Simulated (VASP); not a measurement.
# Magnetic order in a calculation of CeTiGe₃

CeTiGe₃, hexagonal, space group P6₃/mmc (No. 194). Collinear spins, PBEsol+U in VASP. Red arrows stand for moments up, blue ones for moments down; the arrows' direction in space is only a way to draw them. Other atoms are drawn small. Thin lines mark a cell that repeats in the calculation.

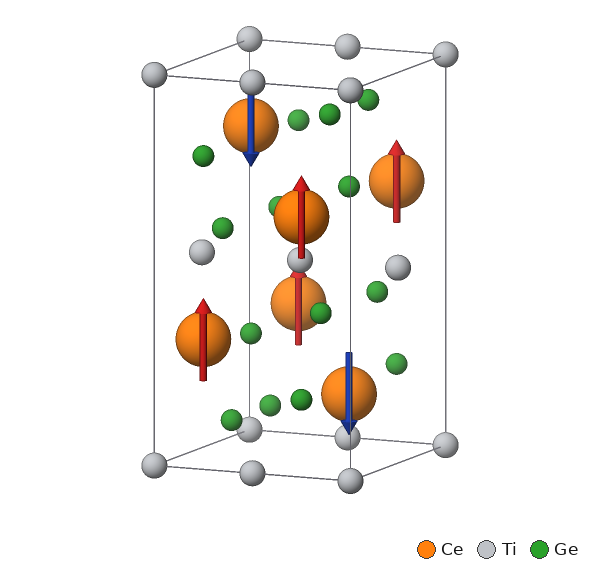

The Ce atoms carry 0.57 μB each, as VASP attributes them to the atoms. Counted once each, as many moments point up as down, so the order is antiferromagnetic; the picture shows some atoms more than once. Seen from any one Ce atom, of the 6 Ce at 4.66 Å, 2 are parallel and 4 antiparallel; both Ce at 5.89 Å are parallel; of the 6 Ce at 6.25 Å, 2 are parallel and 4 antiparallel. Whether this order is the lowest in energy takes runs of other orders to tell.

Measured cost: 13 min on 4 MPI ranks of Intel Xeon 6975P-C (Granite Rapids), shared host (VASP, SCF, PBEsol+U, spin-polarised, CeTiGe3, 20 atoms, k-mesh 6×3×6, cutoff 380 eV).
